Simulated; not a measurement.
## Run report: BHF$_{2}$, single-point calculation

The run: single-point calculation of BHF$_{2}$. Method and program: RHF-CCSD(T), frozen core/def2-TZVPP.

The geometry comes from this level: PBE0-D4/def2-TZVP.

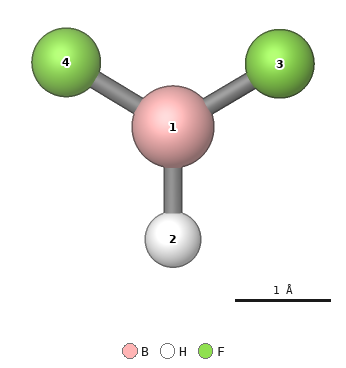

**Figure 1.** The structure as given in the input (ball-and-stick view, seen at a tilt; atoms are numbered from 1 in the order of the input). Bond lengths as drawn: B–F 1.31 Å and B–H 1.19 Å.

### The input
```yaml
crystal:
  periodic: [false, false, false]
  atoms:
    - {symbol: B, position_ang: [-0.419571, -1.489240, 0.040400]}
    - {symbol: H, position_ang: [-1.082522, -1.246621, 0.999851]}
    - {symbol: F, position_ang: [-0.922681, -1.396948, -1.169133]}
    - {symbol: F, position_ang: [0.835320, -1.856794, 0.161875]}
basis:
  gaussian: {orbitals: def2-TZVPP}
correlation: {method: ccsd_t}
```

Machine: 4 threads of Intel Xeon @ 2.50GHz, 180 GiB of memory available, shared host.

Command:
```bash
dft run in.yaml --threads 4 --pin off --events-out ev --progress --plain --max-ram 9574MiB
```

### What the program printed
```
Functional definition: HF
  name "HF"
  cite "Fock, Z. Phys. 61, 126 (1930) doi:10.1007/BF01340294"
  parent pbe
  exchange = exact_x
  correlation = 0
690 factors; integrals over basis functions are off by at most 1.1e-3 eV
mean field evaluation 1: about -6103.5140 eV, gradient 3.2e1 eV
mean field evaluation 2: about -6103.5159 eV, gradient 3.2e1 eV
mean field evaluation 4: about -6105.2979 eV, gradient 2.0e0 eV
mean field evaluation 8: about -6105.3126 eV, gradient 2.2e-5 eV
mean field evaluation 16: about -6105.3122 eV, gradient 3.2e-1 eV
mean field -6105.31256707 eV, -224.3660985104 hartree, gradient 1.0e-6 eV, S^2 0.000000; 0 other end points of the search recorded, 0 dependent functions left out
3 core orbitals not correlated: weight in the atoms' cores, before any rotation towards them, 1.000 or more for the frozen orbitals, at most 0.000 for the correlated occupied ones
reference -6105.31256707 eV, -224.3660985104 hartree; 9, 9 occupied and 95, 95 virtual orbitals, 690 factors
second order -16.20501632 eV of doubles, -0.00000000 eV of singles
cycle   1  -16.03651226 eV  change    1.7e-1 eV  update   8.1e-2
cycle   2  -16.35459976 eV  change   -3.2e-1 eV  update   2.2e-2
cycle   3  -16.43114934 eV  change   -7.7e-2 eV  update   1.2e-2
cycle   4  -16.41751511 eV  change    1.4e-2 eV  update   2.8e-3
cycle   5  -16.41627784 eV  change    1.2e-3 eV  update   1.1e-3
cycle   6  -16.41703447 eV  change   -7.6e-4 eV  update   2.6e-4
cycle   7  -16.41691142 eV  change    1.2e-4 eV  update   7.3e-5
cycle   8  -16.41687394 eV  change    3.7e-5 eV  update   1.8e-5
cycle   9  -16.41687702 eV  change   -3.1e-6 eV  update   6.2e-6
```

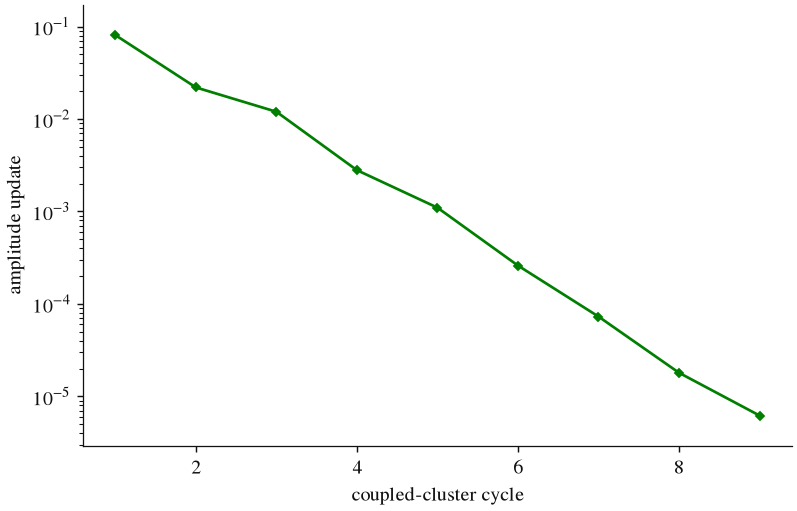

**Figure 2.** Convergence of the coupled-cluster equations: amplitude update against the coupled-cluster cycle. The residual falls at every step.

```
perturbative correction -0.46355128 eV, -0.0170351952 hartree
Total energy: -6122.19299537 eV, -224.9864428083 hartree
```

### Key numbers

| quantity | value |
| --- | --- |
| outcome | converged |
| total energy | −6122.1930 eV |
| mean-field energy | −6105.3126 eV |
| CCSD correlation | −16.4169 eV |
| (T) correction | −0.4636 eV |
| T1 diagnostic | 0.013 |
| SCF solution under orbital rotations | stable |
| wall time | 3.6 s (CPU time 9.7 s) |
| peak memory | 0.41 GiB |
